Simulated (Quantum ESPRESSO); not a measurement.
# SiC (Moissanite 3C): converging a phonon run

Which settings are enough for the phonons of SiC (Moissanite 3C)?

Main program and level: Quantum ESPRESSO 7.5; DFT LDA, scalar-relativistic, plane waves, PseudoDojo norm-conserving pseudopotentials.

The experiments to compare with:

“On melting of silicon carbide under pressure” (2012, arxiv:1210.3244) quotes from earlier work for SiC, 3C polytype (zincblende) (single crystals from silicon oxide and carbon black reaction at 2800 K, annealed in air): lattice constant a (a of cubic 3C-SiC starting crystals) 4.357 Å [Starting-material characterisation; no method, uncertainty or temperature given].

For SiC, 3C (beta, cubic zinc blende) (literature average; scatter up to 0.2), “Infrared properties of SiC particles” (1999, arxiv:astro-ph/9903031) quotes earlier work: ε∞ (high-frequency dielectric constant) 6.49 [average of published experimental values; polytype label garbled in the row, 3C inferred …].

“Non-Destructive Mechanical Characterization of Sic Fibers by Raman Spectroscopy” (2007, arxiv:cond-mat/0701342) reports for SiC, beta-SiC (3C, zinc blende), by micro-Raman backscattering, 514.5 nm (near-stoichiometric polycrystalline SiC fibers (Hi-S, SA, Sylramic; C/Si below 1.1), cross sections, 300 K): Raman mode (TO at Gamma (degenerate TO1/TO2), approximate peak position) about 796 cm⁻¹ [polymer-derived SiC fibers with excess carbon and stacking disorder; satellite line near …].

“Optical properties of silicon carbide for astrophysical applications I. New laboratory infrared reflectance spectra and optical constants” (2008, arxiv:0803.1210) reports for SiC, 3C (zinc blende), by FTIR reflectance, classical dispersion analysis (high-purity CVD 3C-SiC wafer, 292 K): infrared mode (TO at Gamma) about 797.5 cm⁻¹ [TO position from reflectance band and dispersion fit; imperfect surface polish].

### Step 1. The starting structure

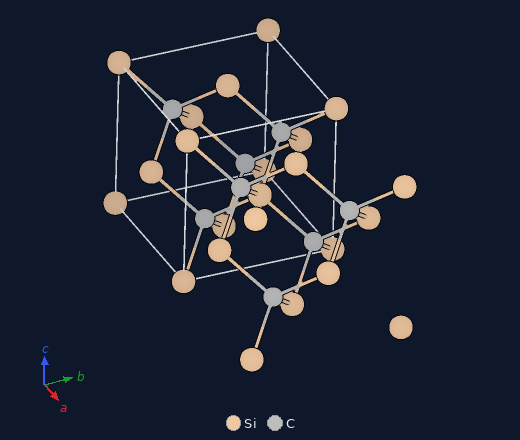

Start, viewed slightly off an axis; silicon light orange, carbon light grey. 2×1×1 cells are drawn. This picture shows the conventional cell, with its axes. Bonds to atoms that aren't drawn are left out. Some periodic images of atoms are drawn too.

### Step 2. A probe with smearing

Before anything dear is run, a loose run with smearing shows whether this is a metal and how far the cell is from rest.

The input, probe.in:

```
&control
   calculation = 'scf'
   prefix = 'x'
   outdir = './tmp'
   pseudo_dir = './pseudo'
   tprnfor = .true.
   tstress = .true.
   verbosity = 'high'
/
&system
   ibrav = 0
   nat = 2
   ntyp = 2
   ecutwfc = 90.0
   occupations = 'smearing'
   smearing = 'gaussian'
   degauss = 0.01
/
&electrons
   conv_thr = 1.0d-07
   mixing_beta = 0.7
   electron_maxstep = 100
/
ATOMIC_SPECIES
 Si     28.0850  Si.upf
 C      12.0110  C.upf
CELL_PARAMETERS angstrom
    -2.179000000    0.000000000    2.179000000
     0.000000000    2.179000000    2.179000000
    -2.179000000    2.179000000    0.000000000
ATOMIC_POSITIONS crystal
 Si     0.000000000   0.000000000   0.000000000
 C      0.250000000   0.250000000   0.250000000
K_POINTS automatic
 8 8 8 0 0 0
```

Command:

```
$ OMP_NUM_THREADS=1 mpirun -n 4 pw.x -nk 4 -in probe.in > probe.out
```

The program printed:

```text
[banners, grids, parts of the stress and lines that vanish by symmetry left out]
Program PWSCF v.7.5
     Message from routine setup:
     using ibrav=0 with symmetry is DISCOURAGED, use correct ibrav instead
[...]
kinetic-energy cutoff     =      90.0000  Ry
     charge density cutoff     =     360.0000  Ry
     scf convergence threshold =      1.0E-07
[...]
Exchange-correlation= SLA  PW   NOGX NOGC
                           (   1   4   0   0   0   0   0)
[...]
24 Sym. Ops. (no inversion) found
[...]
(     0          1          0      )
                  (     0          0          1      )
[...]
(  0.0000000  1.0000000  0.0000000 )
                  ( -0.0000000 -0.0000000  1.0000000 )
[...]
(     1          0         -1      )
                  (     0          0         -1      )
[...]
(  0.0000000  1.0000000  0.0000000 )
[...]
(    -1          0          1      )
                  (    -1          0          0      )
[...]
( -0.0000000 -0.0000000  1.0000000 )
                  (  0.0000000 -1.0000000 -0.0000000 )
[...]
number of k points=    29  Gaussian smearing, width (Ry)=  0.0100
[...]
End of self-consistent calculation
[...]
the Fermi energy is     9.9917 ev
!    total energy              =     -20.63322436 Ry
[...]
convergence has been achieved in   8 iterations
[...]
atom    1 type  1   force =     0.00000000    0.00000000   -0.00000000
     atom    2 type  2   force =    -0.00000000   -0.00000000    0.00000000
[...]
Total force =     0.000000     Total SCF correction =     0.000000
[...]
total   stress  (Ry/bohr**3)                   (kbar)     P=      -48.87
[...]
XML data file, charge density, pseudopotentials, collected wavefunctions

   JOB DONE.
```

The job ended after 2.6 s (4 MPI ranks of Arm Neoverse V2, shared host; 10 s of CPU time).

Read from the output:

```
volume per atom   : 10.35 Å³
pressure          : -4.887 GPa
gap on the k-mesh : 1.328 eV
```

A gap of 1.3 eV opens on this mesh, so the crystal is taken as an insulator; the start stands at -4.9 GPa.

### Step 3. Relaxation

The relaxation runs at a cutoff a fifth above that of the response, since stress converges more slowly with the basis than frequencies do. Forces and stress are brought to rest with tight thresholds.

The input, relax.in:

```
&control
   calculation = 'vc-relax'
   prefix = 'x'
   outdir = './tmp'
   pseudo_dir = './pseudo'
   tprnfor = .true.
   tstress = .true.
   forc_conv_thr = 2.0d-05
   etot_conv_thr = 1.0d-07
   nstep = 40
/
&system
   ibrav = 0
   nat = 2
   ntyp = 2
   ecutwfc = 108
   occupations = 'fixed'
   nbnd = 6
/
&electrons
   conv_thr = 1.0d-11
   mixing_beta = 0.7
   electron_maxstep = 100
/
&ions
/
&cell
   press_conv_thr = 0.2
/
ATOMIC_SPECIES
 Si     28.0850  Si.upf
 C      12.0110  C.upf
CELL_PARAMETERS angstrom
    -2.179000000    0.000000000    2.179000000
     0.000000000    2.179000000    2.179000000
    -2.179000000    2.179000000    0.000000000
ATOMIC_POSITIONS crystal
 Si     0.000000000   0.000000000   0.000000000
 C      0.250000000   0.250000000   0.250000000
K_POINTS automatic
 10 10 10 0 0 0
```

Command:

```
$ OMP_NUM_THREADS=1 mpirun -n 4 pw.x -nk 4 -in relax.in > relax.out
```

The program printed:

```text
[banners, grids, parts of the stress and lines that vanish by symmetry left out]
[banner, memory and clock lines left out]
Program PWSCF v.7.5

[...]
kinetic-energy cutoff     =     108.0000  Ry
     charge density cutoff     =     432.0000  Ry
     scf convergence threshold =      1.0E-11
[...]
energy convergence thresh.=      1.0E-07
     force convergence thresh. =      2.0E-05
     press convergence thresh. =      2.0E-01
     Exchange-correlation= SLA  PW   NOGX NOGC
                           (   1   4   0   0   0   0   0)
[...]
24 Sym. Ops. (no inversion) found
[...]
number of k points=    47
[...]
End of self-consistent calculation
[...]
highest occupied, lowest unoccupied level (ev):     9.2524   10.5812
!    total energy              =     -20.63331281 Ry
[...]
convergence has been achieved in  20 iterations
[...]
atom    1 type  1   force =     0.00000000    0.00000000    0.00000000
     atom    2 type  2   force =    -0.00000000   -0.00000000    0.00000000
     Total force =     0.000000     Total SCF correction =     0.000000
[...]
total   stress  (Ry/bohr**3)                   (kbar)     P=      -49.01
[...]
number of bfgs steps    =   0
[...]
CELL_PARAMETERS (angstrom)
[...]
ATOMIC_POSITIONS (crystal)
Si               0.0000000000        0.0000000000        0.0000000000
C                0.2500000000        0.2500000000        0.2500000000
[...]
New effective cutoffs (rho, wfc):  438.01  109.81
[...]
End of self-consistent calculation
[...]
highest occupied, lowest unoccupied level (ev):     9.5690   10.8774
!    total energy              =     -20.63383038 Ry
[...]
convergence has been achieved in  10 iterations
[...]
atom    1 type  1   force =     0.00000000    0.00000000    0.00000000
     atom    2 type  2   force =    -0.00000000   -0.00000000   -0.00000000
     Total force =     0.000000     Total SCF correction =     0.000000
[...]
total   stress  (Ry/bohr**3)                   (kbar)     P=        6.13
[...]
number of bfgs steps    =   1
[...]
CELL_PARAMETERS (angstrom)
[...]
ATOMIC_POSITIONS (crystal)
Si               0.0000000000        0.0000000000       -0.0000000000
C                0.2500000000        0.2500000000        0.2500000000
[...]
New effective cutoffs (rho, wfc):  437.21  109.61
[...]
End of self-consistent calculation
[...]
highest occupied, lowest unoccupied level (ev):     9.5339   10.8446
!    total energy              =     -20.63383795 Ry
[...]
convergence has been achieved in  10 iterations
[...]
atom    1 type  1   force =    -0.00000000    0.00000000   -0.00000000
     atom    2 type  2   force =     0.00000000   -0.00000000    0.00000000
     Total force =     0.000000     Total SCF correction =     0.000000
[...]
total   stress  (Ry/bohr**3)                   (kbar)     P=       -0.20
[...]
number of bfgs steps    =   2
[...]
small trust_radius: resetting bfgs history
[...]
CELL_PARAMETERS (angstrom)
[...]
ATOMIC_POSITIONS (crystal)
Si               0.0000000000        0.0000000000       -0.0000000000
C                0.2500000000        0.2500000000        0.2500000000
[...]
New effective cutoffs (rho, wfc):  437.23  109.62
[...]
End of self-consistent calculation
[...]
highest occupied, lowest unoccupied level (ev):     9.5352   10.8458
!    total energy              =     -20.63383795 Ry
[...]
convergence has been achieved in   7 iterations
[...]
atom    1 type  1   force =    -0.00000000   -0.00000000    0.00000000
     atom    2 type  2   force =    -0.00000000   -0.00000000    0.00000000
     Total force =     0.000000     Total SCF correction =     0.000000
[...]
total   stress  (Ry/bohr**3)                   (kbar)     P=        0.03
[...]
bfgs converged in   4 scf cycles and   3 bfgs steps
[...]
End of BFGS Geometry Optimization
     Final enthalpy           =     -20.6338379547 Ry
     File ./tmp/x.bfgs deleted, as requested
[...]
CELL_PARAMETERS (angstrom)
[...]
ATOMIC_POSITIONS (crystal)
Si               0.0000000000        0.0000000000       -0.0000000000
C                0.2500000000        0.2500000000        0.2500000000
[...]
Final scf calculation at the relaxed structure.
[...]
kinetic-energy cutoff     =     108.0000  Ry
     charge density cutoff     =     432.0000  Ry
     scf convergence threshold =      1.0E-13
[...]
press convergence thresh. =      2.0E-01
     Exchange-correlation= SLA  PW   NOGX NOGC
                           (   1   4   0   0   0   0   0)
[...]
24 Sym. Ops. (no inversion) found
[...]
number of k points=    47
[...]
c_bands:  2 eigenvalues not converged
     c_bands:  1 eigenvalues not converged
     c_bands:  1 eigenvalues not converged
[...]
c_bands:  1 eigenvalues not converged
[...]
End of self-consistent calculation
[...]
highest occupied, lowest unoccupied level (ev):     9.5352   10.8458
!    total energy              =     -20.63383593 Ry
[...]
convergence has been achieved in  16 iterations
[...]
atom    1 type  1   force =    -0.00000000   -0.00000000    0.00000000
     atom    2 type  2   force =     0.00000000    0.00000000   -0.00000000
     Total force =     0.000000     Total SCF correction =     0.000000
[...]
total   stress  (Ry/bohr**3)                   (kbar)     P=        0.04
[...]
XML data file, charge density, pseudopotentials, collected wavefunctions
```

Wall time 22 s (4 MPI ranks).

Step by step:

| step | energy less that of the first step (eV) | largest force (eV/Å) | pressure (GPa) | volume (Å³) |
| --- | --- | --- | --- | --- |
| 1 | 0.0000 | 0.0000 | -4.90 | 20.69 |
| 2 | -0.0070 | 0.0000 | 0.61 | 20.18 |
| 3 | -0.0071 | 0.0000 | -0.02 | 20.23 |
| 4 | -0.0071 | 0.0000 | 0.00 | 20.23 |
| 5 | -0.0071 | 0.0000 | 0.00 | 20.23 |

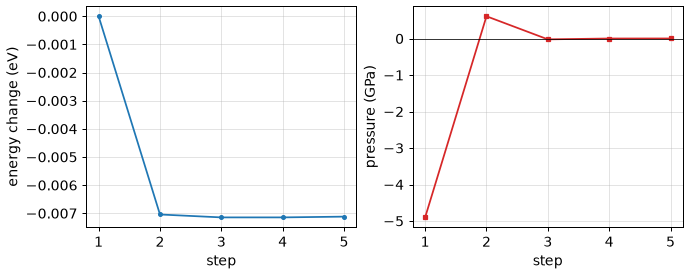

Energy and pressure along the relaxation.

| conventional cell, symmetrised | before | after | change |
| --- | --- | --- | --- |
| a (Å) | 4.358 | 4.326 | -0.7 % |
| b (Å) | 4.358 | 4.326 | -0.7 % |
| c (Å) | 4.358 | 4.326 | -0.7 % |
| volume (Å³/atom) | 10.35 | 10.12 | -2.2 % |

Final coordinates:

```
Si C
1.0
    -2.16277    0.00000    2.16277
     0.00000    2.16277    2.16277
    -2.16277    2.16277    0.00000
Si C
1 1
Direct
  0.00000 0.00000 0.00000
  0.25000 0.25000 0.25000
```

The last row of the table of steps is pw.x's closing run on a basis chosen anew for the final cell, so its energy can jump.

Read from the output:

| Property | Result |
| --- | --- |
| volume per atom | 10.12 Å³ |
| pressure | 0.004 GPa |
| gap on the k-mesh | 1.311 eV |

The volume changes by -2.2 % from the cell with which this run began.

### Step 4. Ground state

The response is built on this ground state, so it is converged far tighter than an energy would need. With a gap, occupations are fixed, which also allows the response to an electric field.

The input, scf.in:

```
&control
   calculation = 'scf'
   prefix = 'x'
   outdir = './tmp'
   pseudo_dir = './pseudo'
   tprnfor = .true.
   tstress = .true.
/
&system
   ibrav = 0
   nat = 2
   ntyp = 2
   ecutwfc = 90.0
   occupations = 'fixed'
   nbnd = 6
/
&electrons
   conv_thr = 1.0d-12
   mixing_beta = 0.7
   electron_maxstep = 100
/
ATOMIC_SPECIES
 Si     28.0850  Si.upf
 C      12.0110  C.upf
CELL_PARAMETERS angstrom
    -2.162766515    0.000000000    2.162766515
     0.000000000    2.162766515    2.162766515
    -2.162766515    2.162766515    0.000000000
ATOMIC_POSITIONS crystal
 Si     0.000000000   0.000000000   0.000000000
 C      0.250000000   0.250000000   0.250000000
K_POINTS automatic
 12 12 12 0 0 0
```

Command:

```
$ OMP_NUM_THREADS=1 mpirun -n 4 pw.x -nk 4 -in scf.in > scf.out
```

The program printed:

```text
[banners, grids, parts of the stress and lines that vanish by symmetry left out]
[banner, memory and clock lines left out]
Program PWSCF v.7.5

[...]
kinetic-energy cutoff     =      90.0000  Ry
     charge density cutoff     =     360.0000  Ry
     scf convergence threshold =      1.0E-12
[...]
Exchange-correlation= SLA  PW   NOGX NOGC
                           (   1   4   0   0   0   0   0)
[...]
24 Sym. Ops. (no inversion) found
[...]
number of k points=    72
[...]
c_bands:  1 eigenvalues not converged
[...]
End of self-consistent calculation
[...]
highest occupied, lowest unoccupied level (ev):     9.5350   10.8458
!    total energy              =     -20.63383628 Ry
[...]
convergence has been achieved in  21 iterations
[...]
atom    1 type  1   force =    -0.00000000    0.00000000   -0.00000000
     atom    2 type  2   force =     0.00000000   -0.00000000    0.00000000
     Total force =     0.000000     Total SCF correction =     0.000000
[...]
total   stress  (Ry/bohr**3)                   (kbar)     P=        0.06
[...]
XML data file, charge density, pseudopotentials, collected wavefunctions
```

Elapsed: 8.3 s, on 4 MPI ranks; 33 s of CPU time.

This step gave:

```
pressure : 0.006000 GPa
```

The cell stands at 0.0060 GPa, close enough for phonons.

(Continued in part 2 of 4.)

[Host names and launcher messages were left out of these logs when they were recorded.]

[Logs are printed without paths, hosts, clocks, repeated set-up lines and the standing remarks that a program may print on its own settings, such as how far it seeks lower states.]

[Hosts, paths, dates, database ids (printed as entryN), source tags and the programs' standing remarks are cut or masked in the printed files.]
